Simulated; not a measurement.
**CH5B (triplet): correlated methods under varied settings at distance B1–H4 along a hydrogen transfer = 1.290 Å**

What do other methods and options give for CH5B (triplet) at this geometry, and how long do they take?

Method: the settings change from run to run; program: unnamed code, Gaussian basis.

7 further runs of the same task are left out: 6 that didn't finish, 1 set aside as unsound or not needed.

### Step 1. The system

The geometry derives from fragments relaxed apart (PBE0/def2-TZVP) and kept rigid, so it is no stationary point. A hydrogen atom is moved between rigid fragments.

7 atoms, charge 0, spin multiplicity 3.

Atoms are counted from 1 here; the program's logs count them from 0.

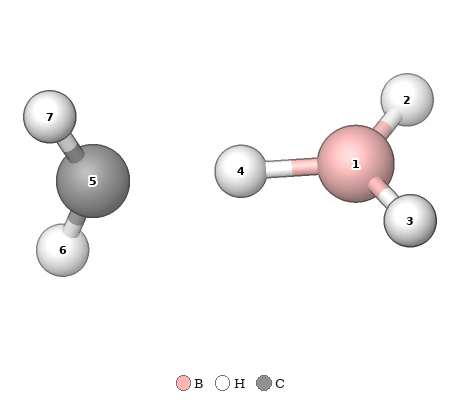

The geometry (boron pink, hydrogen white, carbon grey); atoms are numbered from 1 in the order of the file.

### Step 2. CCSD(T)/cc-pVDZ

in.yaml

```yaml
crystal:
  periodic: [false, false, false]
  atoms:
    - {symbol: B, position_ang: [-1.521653, 0.000000, 0.000000]}
    - {symbol: H, position_ang: [-2.118387, 1.033571, 0.000000]}
    - {symbol: H, position_ang: [-2.118387, -1.033571, 0.000000]}
    - {symbol: H, position_ang: [-0.231653, 0.000000, 0.000000]}
    - {symbol: C, position_ang: [1.434347, 0.000000, 0.000000]}
    - {symbol: H, position_ang: [1.848815, 0.000000, 0.996161]}
    - {symbol: H, position_ang: [1.848815, 0.000000, -0.996161]}
basis:
  gaussian: {orbitals: cc-pVDZ, fitting: {mean_field: def2-universal-jkfit}}
magnetization: {spin_polarized: true, initial_magnetization: 2}
hamiltonian: {xc: {name: PBE0}}
correlation: {method: ccsd_t, electrons: outside_noble_gas, diis_vectors: 12}
scf: {omitted_lower_state_checks: [cluster_reference]}
output: {forces: true}
```

The run is started by

```sh
dft run in.yaml --threads 1 --pin off --events-out ev --progress --plain --max-ram 2393MiB
```

Output:

```text
Functional definition: PBE0
  name "PBE0"
  cite "Adamo & Barone, J. Chem. Phys. 110, 6158 (1999) doi:10.1063/1.478522"
  cite "Perdew, Burke & Ernzerhof, Phys. Rev. Lett. 77, 3865 (1996) doi:10.1103/PhysRevLett.77.3865"
  parent pbe
  parameter a = 0.25
  parameter kappa = 0.804
  parameter beta = 0.06672455060314922
  exchange = (1 - a)*pbe_x(kappa = kappa, mu = beta*pi^2/3) + a*exact_x
  correlation = pbe_c(beta = beta)
these checks for a lower state are left out or cut short: cluster_reference
240 factors; integrals over basis functions are off by at most 2.6e-1 eV
mean field evaluation 1: about -1784.9305 eV, gradient 1.5e1 eV
mean field evaluation 2: about -1784.9303 eV, gradient 1.5e1 eV
mean field evaluation 4: about -1786.3848 eV, gradient 1.3e0 eV
mean field evaluation 8: about -1786.4026 eV, gradient 2.2e-2 eV
mean field evaluation 16: about -1786.4026 eV, gradient 6.6e-6 eV
mean field -1786.40261740 eV, -65.6490853224 hartree, gradient 6.6e-6 eV, S^2 2.009926; 0 other end points of the search recorded, 0 dependent functions left out
2 core orbitals not correlated: weight in the atoms' cores, before any rotation towards them, 1.000 or more for the frozen orbitals, at most 0.000 for the correlated occupied ones
reference -1776.36950559 eV, -65.2803752639 hartree; 7, 5 occupied and 44, 46 virtual orbitals, 240 factors
second order -5.48942041 eV of doubles, -0.15488497 eV of singles
cycle   1  -6.44934739 eV  change   -8.1e-1 eV  update   5.6e-2
cycle   2  -6.69725590 eV  change   -2.5e-1 eV  update   1.8e-2
cycle   3  -6.72041639 eV  change   -2.3e-2 eV  update   5.6e-3
cycle   4  -6.72270394 eV  change   -2.3e-3 eV  update   2.5e-3
cycle   5  -6.72304494 eV  change   -3.4e-4 eV  update   8.4e-4
cycle   6  -6.72312238 eV  change   -7.7e-5 eV  update   2.6e-4
cycle   7  -6.72319299 eV  change   -7.1e-5 eV  update   9.5e-5
cycle   8  -6.72320437 eV  change   -1.1e-5 eV  update   3.2e-5
cycle   9  -6.72319969 eV  change    4.7e-6 eV  update   1.1e-5
cycle  10  -6.72319914 eV  change    5.5e-7 eV  update   3.2e-6
cycle  11  -6.72319987 eV  change   -7.3e-7 eV  update   1.1e-6
perturbative correction -0.12660353 eV, -0.0046525939 hartree
the calculation of the forces begins
Total energy: -1783.21930899 eV, -65.5321008958 hartree
Atom 0 at    -1.521653     0.000000     0.000000 Å, force     0.803758    -0.000000     0.000000 eV/Å
Atom 1 at    -2.118387     1.033571     0.000000 Å, force    -0.173408     0.378303    -0.000000 eV/Å
Atom 2 at    -2.118387    -1.033571     0.000000 Å, force    -0.173408    -0.378303    -0.000000 eV/Å
Atom 3 at    -0.231653     0.000000     0.000000 Å, force    -1.211110     0.000000    -0.000000 eV/Å
Atom 4 at     1.434347     0.000000     0.000000 Å, force    -0.314411    -0.000000     0.000000 eV/Å
Atom 5 at     1.848815     0.000000     0.996161 Å, force     0.534289     0.000000     0.483630 eV/Å
Atom 6 at     1.848815     0.000000    -0.996161 Å, force     0.534289     0.000000    -0.483630 eV/Å
Dipole moment:     0.052296    -0.000000     0.000000 e Å
Checks for a lower state left out: cluster_reference
```

Run time: 7 s. Hardware: 1 thread of Arm Neoverse V2, shared host.

From the report: ⟨S²⟩ of the determinant 2.010 (pure triplet: 2.00); correlation -6.8498 eV; T1 0.013; largest double amplitude 0.04. The orbitals are Kohn-Sham ones, so correlation energy and T1 don't compare with those on Hartree-Fock orbitals.

### Step 3. CISD/6-31G

in.yaml: that of step 2 with these lines changed.

```diff
@@ -11,7 +11,5 @@
 basis:
-  gaussian: {orbitals: cc-pVDZ, fitting: {mean_field: def2-universal-jkfit}}
-magnetization: {spin_polarized: true, initial_magnetization: 2}
-hamiltonian: {xc: {name: PBE0}}
-correlation: {method: ccsd_t, electrons: outside_noble_gas, diis_vectors: 12}
-scf: {omitted_lower_state_checks: [cluster_reference]}
+  gaussian: {orbitals: 6-31G, fitting: {mean_field: def2-universal-jkfit}}
+magnetization: {spin_polarized: false, initial_magnetization: 2}
+correlation: {active_space: {ras: {orbitals: [5, 2, 19], electrons: 12, max_holes: 2, max_particles: 2}, fixed_orbitals: true}}
 output: {forces: true}
```

Launched as before.

Output:

```text
Functional definition: HF
  name "HF"
  cite "Fock, Z. Phys. 61, 126 (1930) doi:10.1007/BF01340294"
  parent pbe
  exchange = exact_x
  correlation = 0
240 factors; integrals over basis functions are off by at most 4.9e-2 eV
mean field evaluation 1: about -1774.1221 eV, gradient 1.4e1 eV
mean field evaluation 2: about -1775.3895 eV, gradient 5.3e0 eV
mean field evaluation 4: about -1775.6444 eV, gradient 5.5e-1 eV
mean field evaluation 8: about -1775.6480 eV, gradient 1.2e-6 eV
mean field -1775.64799058 eV, -65.2538600764 hartree, gradient 1.2e-6 eV, S^2 2.000000; 0 other end points of the search recorded, 0 dependent functions left out
reference -1775.64799058 eV, -65.2538600764 hartree; 9, 7 occupied and 19, 21 virtual orbitals, 240 factors
state -1779.58175958 eV, -65.3984234209 hartree
the calculation of the forces begins
Total energy: -1779.58175958 eV, -65.3984234209 hartree
Atom 0 at    -1.521653     0.000000     0.000000 Å, force     0.793199     0.000000     0.000000 eV/Å
Atom 1 at    -2.118387     1.033571     0.000000 Å, force    -0.077733     0.190808     0.000000 eV/Å
Atom 2 at    -2.118387    -1.033571     0.000000 Å, force    -0.077733    -0.190808     0.000000 eV/Å
Atom 3 at    -0.231653     0.000000     0.000000 Å, force    -1.707720     0.000000    -0.000000 eV/Å
Atom 4 at     1.434347     0.000000     0.000000 Å, force     0.255311    -0.000000    -0.000000 eV/Å
Atom 5 at     1.848815     0.000000     0.996161 Å, force     0.407338     0.000000     0.114998 eV/Å
Atom 6 at     1.848815     0.000000    -0.996161 Å, force     0.407338    -0.000000    -0.114998 eV/Å
Dipole moment:     0.070474    -0.000000    -0.000000 e Å
```

Wall time 2.2 s (1 thread of Arm Neoverse V2, shared host).

From the report: 22,012 determinants.

### Step 4. CISD/6-31G

in.yaml: that of step 3 with these lines changed.

```diff
@@ -11,5 +11,6 @@
 basis:
-  gaussian: {orbitals: 6-31G, fitting: {mean_field: def2-universal-jkfit}}
+  gaussian: {orbitals: 6-31G}
 magnetization: {spin_polarized: false, initial_magnetization: 2}
-correlation: {active_space: {ras: {orbitals: [5, 2, 19], electrons: 12, max_holes: 2, max_particles: 2}, fixed_orbitals: true}}
+correlation: {active_space: {ras: {orbitals: [7, 2, 19], electrons: 16, max_holes: 2, max_particles: 2}, fixed_orbitals: true}}
+scf: {lower_state_search: full}
 output: {forces: true}
```

The command is unchanged.

Output:

```text
Functional definition: HF
  name "HF"
  cite "Fock, Z. Phys. 61, 126 (1930) doi:10.1007/BF01340294"
  parent pbe
  exchange = exact_x
  correlation = 0
413 factors; integrals over basis functions are off by at most 2.8e-4 eV
mean field evaluation 1: about -1774.1272 eV, gradient 1.4e1 eV
mean field evaluation 2: about -1774.1216 eV, gradient 1.4e1 eV
mean field evaluation 4: about -1775.5964 eV, gradient 2.1e0 eV
mean field evaluation 8: about -1775.6482 eV, gradient 2.1e-4 eV
mean field evaluation 16: about -1677.1307 eV, gradient 5.0e1 eV
mean field evaluation 32: about -1775.6482 eV, gradient 7.6e-5 eV
mean field evaluation 64: about -1774.9884 eV, gradient 9.9e0 eV
mean field -1775.64823114 eV, -65.2538689169 hartree, gradient 1.7e-6 eV, S^2 2.000000; 6 other end points of the search recorded, 0 dependent functions left out
reference -1775.64823114 eV, -65.2538689169 hartree; 9, 7 occupied and 19, 21 virtual orbitals, 413 factors
state -1779.63915788 eV, -65.4005327693 hartree
the calculation of the forces begins
mean field evaluation 96: about -1775.6560 eV, gradient 4.2e-2 eV
Total energy: -1779.63915788 eV, -65.4005327693 hartree
Atom 0 at    -1.521653     0.000000     0.000000 Å, force     0.794632     0.000000     0.000000 eV/Å
Atom 1 at    -2.118387     1.033571     0.000000 Å, force    -0.075459     0.186692     0.000000 eV/Å
Atom 2 at    -2.118387    -1.033571     0.000000 Å, force    -0.075459    -0.186692     0.000000 eV/Å
Atom 3 at    -0.231653     0.000000     0.000000 Å, force    -1.712792     0.000000    -0.000000 eV/Å
Atom 4 at     1.434347     0.000000     0.000000 Å, force     0.260456     0.000000    -0.000000 eV/Å
Atom 5 at     1.848815     0.000000     0.996161 Å, force     0.404311     0.000000     0.109983 eV/Å
Atom 6 at     1.848815     0.000000    -0.996161 Å, force     0.404311    -0.000000    -0.109983 eV/Å
Dipole moment:     0.070672     0.000000    -0.000000 e Å
```

Run time: 6.5 s. Hardware: 1 thread of Arm Neoverse V2, shared host.

From the report: 43,854 determinants.

### Step 5. CCSD(T) on ROHF/cc-pVDZ

in.yaml: that of step 4 with these lines changed.

```diff
@@ -11,6 +11,6 @@
 basis:
-  gaussian: {orbitals: 6-31G}
+  gaussian: {orbitals: cc-pVDZ}
 magnetization: {spin_polarized: false, initial_magnetization: 2}
-correlation: {active_space: {ras: {orbitals: [7, 2, 19], electrons: 16, max_holes: 2, max_particles: 2}, fixed_orbitals: true}}
-scf: {lower_state_search: full}
+correlation: {method: ccsd_t, electrons: outside_noble_gas}
+accuracy: high
 output: {forces: true}
```

Same command.

Output:

```text
Functional definition: HF
  name "HF"
  cite "Fock, Z. Phys. 61, 126 (1930) doi:10.1007/BF01340294"
  parent pbe
  exchange = exact_x
  correlation = 0
1174 factors; integrals over basis functions are off by at most 3.3e-9 eV
mean field evaluation 1: about -1774.7982 eV, gradient 1.4e1 eV
mean field evaluation 2: about -1774.7979 eV, gradient 1.4e1 eV
mean field evaluation 4: about -1776.3550 eV, gradient 2.3e0 eV
mean field evaluation 8: about -1776.4149 eV, gradient 3.2e-4 eV
mean field evaluation 16: about -1776.4153 eV, gradient 1.5e-1 eV
mean field evaluation 32: about -1771.7062 eV, gradient 8.0e-1 eV
mean field -1776.41493129 eV, -65.2820446276 hartree, gradient 5.6e-8 eV, S^2 2.000000; 1 other end points of the search recorded, 0 dependent functions left out
mean field evaluation 64: about -1776.6307 eV, gradient 7.9e-2 eV
determinant -1776.41493129 eV, -65.2820446276 hartree, with singles and doubles -1783.12699498 eV, -65.5287084186 hartree
determinant -1773.00971305 eV, -65.1569051653 hartree, with singles and doubles -1780.40030237 eV, -65.4285043135 hartree
2 core orbitals not correlated: weight in the atoms' cores, before any rotation towards them, 1.000 or more for the frozen orbitals, at most 0.000 for the correlated occupied ones
reference -1776.41493129 eV, -65.2820446276 hartree; 7, 5 occupied and 44, 46 virtual orbitals, 1174 factors
second order -5.37869816 eV of doubles, -0.11030250 eV of singles
cycle   1  -6.71206468 eV  change   -9.9e-7 eV  update   3.7e-4
cycle   2  -6.71214290 eV  change   -7.8e-5 eV  update   2.1e-4
cycle   3  -6.71213410 eV  change    8.8e-6 eV  update   8.0e-5
cycle   4  -6.71213377 eV  change    3.3e-7 eV  update   3.4e-5
cycle   5  -6.71216692 eV  change   -3.3e-5 eV  update   9.4e-6
cycle   6  -6.71218408 eV  change   -1.7e-5 eV  update   3.4e-6
cycle   7  -6.71218552 eV  change   -1.4e-6 eV  update   1.0e-6
cycle   8  -6.71218465 eV  change    8.7e-7 eV  update   3.9e-7
cycle   9  -6.71218438 eV  change    2.7e-7 eV  update   1.1e-7
cycle  10  -6.71218440 eV  change   -2.2e-8 eV  update   4.1e-8
cycle  11  -6.71218442 eV  change   -1.6e-8 eV  update   2.2e-8
cycle  12  -6.71218422 eV  change    2.0e-7 eV  update   7.1e-8
cycle  13  -6.71218418 eV  change    4.0e-8 eV  update   2.2e-8
cycle  14  -6.71218418 eV  change   8.7e-10 eV  update   7.1e-9
cycle  15  -6.71218418 eV  change    2.1e-9 eV  update   2.7e-9
cycle  16  -6.71218418 eV  change    1.2e-9 eV  update  9.7e-10
cycle  17  -6.71218418 eV  change   5.5e-10 eV  update  3.5e-10
perturbative correction -0.11988852 eV, -0.0044058218 hartree
the calculation of the forces begins
Total energy: -1783.24700398 eV, -65.5331186682 hartree
Atom 0 at    -1.521653     0.000000     0.000000 Å, force     0.802125    -0.000000     0.000000 eV/Å
Atom 1 at    -2.118387     1.033571     0.000000 Å, force    -0.172228     0.376965    -0.000000 eV/Å
Atom 2 at    -2.118387    -1.033571     0.000000 Å, force    -0.172228    -0.376965    -0.000000 eV/Å
Atom 3 at    -0.231653     0.000000     0.000000 Å, force    -1.212389    -0.000000    -0.000000 eV/Å
Atom 4 at     1.434347     0.000000     0.000000 Å, force    -0.311599     0.000000     0.000000 eV/Å
Atom 5 at     1.848815     0.000000     0.996161 Å, force     0.533160     0.000000     0.480920 eV/Å
Atom 6 at     1.848815     0.000000    -0.996161 Å, force     0.533160     0.000000    -0.480920 eV/Å
Dipole moment:     0.051983    -0.000000     0.000000 e Å
```

Wall time 21 s (1 thread of Arm Neoverse V2, shared host); peak memory 0.41 GiB.

From the report: correlation -6.8321 eV; T1 0.021; largest double amplitude 0.04.

[end of part 1 of 2]
